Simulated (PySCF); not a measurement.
# C₂H₆N₂: electronic structure in real space

Aim: take C₂H₆N₂ and localise its valence orbitals, pull one bond apart with RHF, UHF and CASSCF and see where an electron leaves and enters.

Computed with PySCF 2.14.0. Level: levels as typed in each script, gas phase, geometry from GFN2-xTB.

## Step 1: Starting geometry

SMILES `CN=NC`, 10 atoms, charge 0, spin multiplicity 1.

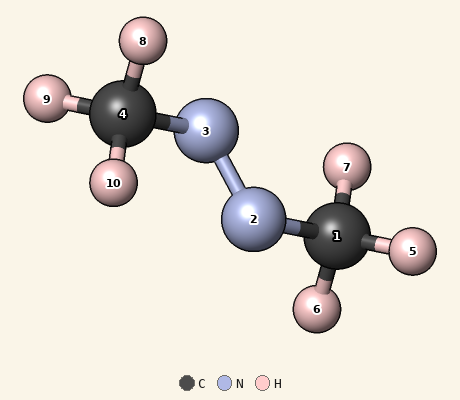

The structure; carbon dark grey, nitrogen light blue, hydrogen pink; atoms are numbered from 1 in the order of the file.

Geometry (Å):

```mol
C2H6N2
  3D, bonds by distance, orders not assigned

 10  9  0  0  0  0  0  0  0  0999 V2000
    1.7830    0.0696   -0.0003 C   0  0
    0.4437   -0.4366   -0.0005 N   0  0
   -0.4437    0.4366   -0.0005 N   0  0
   -1.7830   -0.0696   -0.0003 C   0  0
    2.2879   -0.3306    0.8798 H   0  0
    2.2879   -0.3306   -0.8806 H   0  0
    1.8257    1.1636    0.0061 H   0  0
   -2.2879    0.3306    0.8798 H   0  0
   -2.2879    0.3306   -0.8806 H   0  0
   -1.8257   -1.1636    0.0061 H   0  0
  1  2  8  0
  2  3  8  0
  3  4  8  0
  1  5  8  0
  1  6  8  0
  1  7  8  0
  4  8  8  0
  4  9  8  0
  4 10  8  0
M  END
```

## Step 2: Localised orbitals (PBE/def2-tzvp)

The input, input.py:

```python
import numpy as np
from pyscf import gto, scf, dft, lo
from pyscf.data.elements import chemcore

def solve(mol, dm0=None, hcore=None):
    mf = (dft.UKS if mol.spin else dft.RKS)(mol, xc='pbe')
    mf.grids.level = 3
    mf = mf.density_fit(auxbasis='def2-universal-jkfit')
    mf.conv_tol, mf.max_cycle = 1e-8, 80
    if hcore is not None:
        mf.get_hcore = lambda *args: hcore
    mf.kernel(dm0)
    if not mf.converged:
        mf = mf.newton().run(mf.mo_coeff, mf.mo_occ, max_cycle=30)
    assert mf.converged, 'SCF not converged'
    return mf

mol = gto.M(atom='''
C      1.78300     0.06958    -0.00027
N      0.44367    -0.43663    -0.00051
N     -0.44367     0.43663    -0.00051
C     -1.78300    -0.06958    -0.00027
H      2.28788    -0.33059     0.87975
H      2.28788    -0.33059    -0.88058
H      1.82571     1.16355     0.00606
H     -2.28788     0.33059     0.87975
H     -2.28788     0.33059    -0.88058
H     -1.82571    -1.16355     0.00606
''', basis='def2-tzvp', charge=0, spin=0, verbose=4)
mf = solve(mol)
occ_all = mf.mo_coeff[:, mf.mo_occ > 0]
occ = occ_all[:, chemcore(mol):]
loc = lo.ibo.ibo(mol, occ, iaos=lo.iao.iao(mol, occ_all))
fock, s = mf.get_fock(), mf.get_ovlp()
ortho = lo.orth_ao(mol, 'meta_lowdin')
ortho = lo.vec_lowdin(lo.iao.iao(mol, occ_all), s)
labels = lo.iao.reference_mol(mol).ao_labels(fmt=None)
vir = lo.vvo.livvo(mol, occ_all, mf.mo_coeff[:, mf.mo_occ == 0])
both = np.hstack([loc, vir])
p = (ortho.T @ s @ both) ** 2
pop = np.array([p[[l[0] == a for l in labels]].sum(0) for a in range(mol.natm)])
spd = np.array([[p[[l[0] == a and l[2][-1] == k for l in labels]].sum(0) for k in 'spd'] for a in range(mol.natm)])
eps = np.einsum('pi,pq,qi->i', both, fock, both)
for i in np.argsort(eps):
    top = np.argsort(-pop[:, i])[:3]
    print('%3d %s %9.4f Eh ' % (i + 1, 'occ' if i < loc.shape[1] else 'vir', eps[i]), '  '.join('%s%d %.3f' % (mol.atom_symbol(a), a + 1, pop[a, i]) for a in top))
np.savez('result.npz', c=both, nocc=loc.shape[1], pop=pop, spd=spd, eps=eps, e=mf.e_tot)
```

The run is started by

```console
$ OMP_NUM_THREADS=1 python input.py
```

The program printed:

```text
[ENV] PYSCF_TMPDIR <dir>
[ENV] PYSCF_MAX_MEMORY 1375
[INPUT] verbose = 4
[INPUT] num. atoms = 10
[INPUT] num. electrons = 32
[INPUT] charge = 0
[INPUT] spin (= nelec alpha-beta = 2S) = 0
[INPUT] symmetry False subgroup None
[INPUT] Mole.unit = angstrom
[INPUT] Symbol           X                Y                Z      unit          X                Y                Z       unit  Magmom
[INPUT]  1 C      1.783000000000   0.069580000000  -0.000270000000 AA    3.369381680100   0.131487143747  -0.000510226054 Bohr   0.0
[INPUT]  2 N      0.443670000000  -0.436630000000  -0.000510000000 AA    0.838414789686  -0.825111117769  -0.000963760324 Bohr   0.0
[INPUT]  3 N     -0.443670000000   0.436630000000  -0.000510000000 AA   -0.838414789686   0.825111117769  -0.000963760324 Bohr   0.0
[INPUT]  4 C     -1.783000000000  -0.069580000000  -0.000270000000 AA   -3.369381680100  -0.131487143747  -0.000510226054 Bohr   0.0
[INPUT]  5 H      2.287880000000  -0.330590000000   0.879750000000 AA    4.323466605870  -0.624724559520   1.662486558086 Bohr   0.0
[INPUT]  6 H      2.287880000000  -0.330590000000  -0.880580000000 AA    4.323466605870  -0.624724559520  -1.664055030770 Bohr   0.0
[INPUT]  7 H      1.825710000000   1.163550000000   0.006060000000 AA    3.450091882880   2.198790832238   0.011451740315 Bohr   0.0
[INPUT]  8 H     -2.287880000000   0.330590000000   0.879750000000 AA   -4.323466605870   0.624724559520   1.662486558086 Bohr   0.0
[INPUT]  9 H     -2.287880000000   0.330590000000  -0.880580000000 AA   -4.323466605870   0.624724559520  -1.664055030770 Bohr   0.0
[INPUT] 10 H     -1.825710000000  -1.163550000000   0.006060000000 AA   -3.450091882880  -2.198790832238   0.011451740315 Bohr   0.0

nuclear repulsion = 120.741526823401
number of shells = 68
number of NR pGTOs = 232
number of NR cGTOs = 160
basis = def2-tzvp
ecp = {}

******** <class 'pyscf.df.df_jk.DFRKS'> ********
method = DFRKS
initial guess = minao
damping factor = 0
level_shift factor = 0
DIIS = <class 'pyscf.scf.diis.CDIIS'>
diis_start_cycle = 1
diis_space = 8
diis_damp = 0
SCF conv_tol = 1e-08
SCF conv_tol_grad = None
SCF max_cycles = 80
direct_scf = False
XC library pyscf.dft.libxc version 7.0.0
    S. Lehtola, C. Steigemann, M. J.T. Oliveira, and M. A.L. Marques.,  SoftwareX 7, 1–5 (2018)
XC functionals = pbe
    J. P. Perdew, K. Burke, and M. Ernzerhof.,  Phys. Rev. Lett. 77, 3865 (1996)
    J. P. Perdew, K. Burke, and M. Ernzerhof.,  Phys. Rev. Lett. 78, 1396 (1997)
    J. P. Perdew, K. Burke, and M. Ernzerhof.,  Phys. Rev. Lett. 77, 3865 (1996)
    J. P. Perdew, K. Burke, and M. Ernzerhof.,  Phys. Rev. Lett. 78, 1396 (1997)
radial grids:
    Treutler-Ahlrichs [JCP 102, 346 (1995); DOI:10.1063/1.469408] (M4) radial grids

becke partition: Becke, JCP 88, 2547 (1988); DOI:10.1063/1.454033
pruning grids: <function nwchem_prune at 0xe9e27cb8f600>
grids dens level: 3
symmetrized grids: False
atomic radii adjust function: <function treutler_atomic_radii_adjust at 0xe9e27cbc4540>
small_rho_cutoff = 0
Set gradient conv threshold to 0.0001
Initial guess from minao.
tot grids = 114888
init E= -189.334186966175
  HOMO = -0.246836893274772  LUMO = -0.111886261839441  gap/eV = 3.67219
cycle= 1 E= -189.06604201475  delta_E= 0.268  |g|= 0.404  |ddm|= 2.24
  HOMO = -0.14460659104331  LUMO = -0.0478767521053953  gap/eV = 2.63215
cycle= 2 E= -189.037358546553  delta_E= 0.0287  |g|= 0.522  |ddm|= 0.778
  HOMO = -0.17876531263833  LUMO = -0.0739590544749262  gap/eV = 2.85192
cycle= 3 E= -189.10713858479  delta_E= -0.0698  |g|= 0.0481  |ddm|= 0.415
  HOMO = -0.186741592874604  LUMO = -0.0797577377738889  gap/eV = 2.91118
cycle= 4 E= -189.107490077754  delta_E= -0.000351  |g|= 0.0237  |ddm|= 0.0595
  HOMO = -0.182902395302172  LUMO = -0.0755598300786495  gap/eV = 2.92094
cycle= 5 E= -189.107608379265  delta_E= -0.000118  |g|= 0.00614  |ddm|= 0.0277
  HOMO = -0.183678401226224  LUMO = -0.0764251561172316  gap/eV = 2.91851
cycle= 6 E= -189.10761765979  delta_E= -9.28e-06  |g|= 0.000368  |ddm|= 0.00543
  HOMO = -0.183625667617321  LUMO = -0.0763910713348928  gap/eV = 2.91800
cycle= 7 E= -189.107617698349  delta_E= -3.86e-08  |g|= 5.65e-05  |ddm|= 0.000506
  HOMO = -0.183631098740388  LUMO = -0.0763949631529997  gap/eV = 2.91804
cycle= 8 E= -189.107617699237  delta_E= -8.89e-10  |g|= 1.72e-05  |ddm|= 7.24e-05
  HOMO = -0.183632947145657  LUMO = -0.0763969672027223  gap/eV = 2.91804
Extra cycle  E= -189.107617699268  delta_E= -3.12e-11  |g|= 1.44e-05  |ddm|= 3.26e-05
converged SCF energy = -189.107617699268
 Iterative localization: IB/P4/2x2, 8 iter; Final gradient 1.05e-09
 Iterative localization: IB/P4/2x2, 8 iter; Final gradient 8.42e-10
  5 occ   -0.7675 Eh  N3 0.498  N2 0.498  H7 0.001
 12 occ   -0.5933 Eh  N2 0.571  C1 0.423  C4 0.003
 10 occ   -0.5933 Eh  N3 0.571  C4 0.423  C1 0.003
  9 occ   -0.4445 Eh  C1 0.576  H6 0.409  N2 0.009
  6 occ   -0.4445 Eh  C4 0.576  H9 0.409  N3 0.009
  8 occ   -0.4443 Eh  C1 0.576  H5 0.409  N2 0.009
  7 occ   -0.4443 Eh  C4 0.576  H8 0.409  N3 0.009
  4 occ   -0.4359 Eh  C1 0.581  H7 0.417  N2 0.001
  3 occ   -0.4359 Eh  C4 0.581  H10 0.417  N3 0.001
 11 occ   -0.3436 Eh  N3 0.492  N2 0.492  H6 0.003
  2 occ   -0.3265 Eh  N2 0.978  H7 0.010  C1 0.005
  1 occ   -0.3265 Eh  N3 0.978  H10 0.010  C4 0.005
 17 vir   -0.0383 Eh  N2 0.473  N3 0.473  C1 0.023
 19 vir    0.2799 Eh  H6 0.581  C1 0.412  N3 0.005
 13 vir    0.2799 Eh  H9 0.581  C4 0.412  N2 0.005
 21 vir    0.2801 Eh  H5 0.581  C1 0.412  N3 0.005
 14 vir    0.2801 Eh  H8 0.581  C4 0.412  N2 0.005
 22 vir    0.2884 Eh  C1 0.569  N2 0.423  N3 0.005
 18 vir    0.2884 Eh  C4 0.569  N3 0.423  N2 0.005
 15 vir    0.2937 Eh  H7 0.568  C1 0.412  N2 0.015
 20 vir    0.2937 Eh  H10 0.568  C4 0.412  N3 0.015
 16 vir    0.4641 Eh  N2 0.497  N3 0.497  C1 0.002
```

Run time: 18 s. Hardware: 1 thread of Arm Neoverse V1, shared host; peak memory 0.55 GiB.

## Step 3: Analysis of result.npz

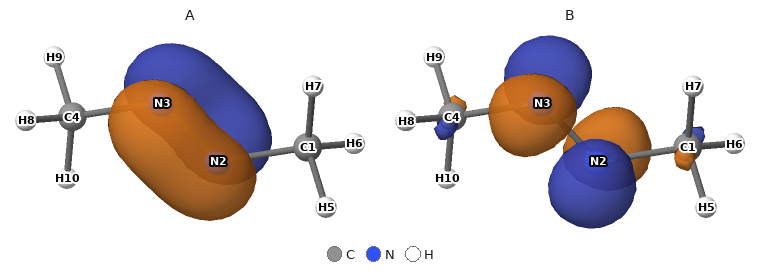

Intrinsic bond orbitals (IBO), occupied and valence-virtual; each surface holds about 80 % of the orbital's density. Energies are diagonal elements of the Fock matrix.

Identify each orbital.

By panel:
- A: π bond N3–N2 (N3 49 %, N2 49 %; −9.3 eV)
- B: π* orbital N2–N3 (N2 47 %, N3 47 %; −1.0 eV)

How do all the valence pairs divide up?

12 pairs: 9 σ bonds, 2 lone pairs and 1 two-centre π bond.

Intrinsic bond orbitals (IBO), occupied:

- σ bond N3–N2 (N3 50 %, N2 50 %; −20.9 eV)
- σ bond N2–C1 (N2 57 %, C1 42 %; −16.1 eV)
- σ bond N3–C4 (N3 57 %, C4 42 %; −16.1 eV)
- σ bond C1–H6 (C1 58 %, H6 41 %; −12.1 eV)
- σ bond C4–H9 (C4 58 %, H9 41 %; −12.1 eV)
- σ bond C1–H5 (C1 58 %, H5 41 %; −12.1 eV)
- σ bond C4–H8 (C4 58 %, H8 41 %; −12.1 eV)
- σ bond C1–H7 (C1 58 %, H7 42 %; −11.9 eV)
- σ bond C4–H10 (C4 58 %, H10 42 %; −11.9 eV)
- π bond N3–N2 (N3 49 %, N2 49 %; −9.3 eV)
- lone pair on N2 (sp1.4-type) (N2 98 %; −8.9 eV)
- lone pair on N3 (sp1.4-type) (N3 98 %; −8.9 eV)

(Part 1 of 3 ends here.)
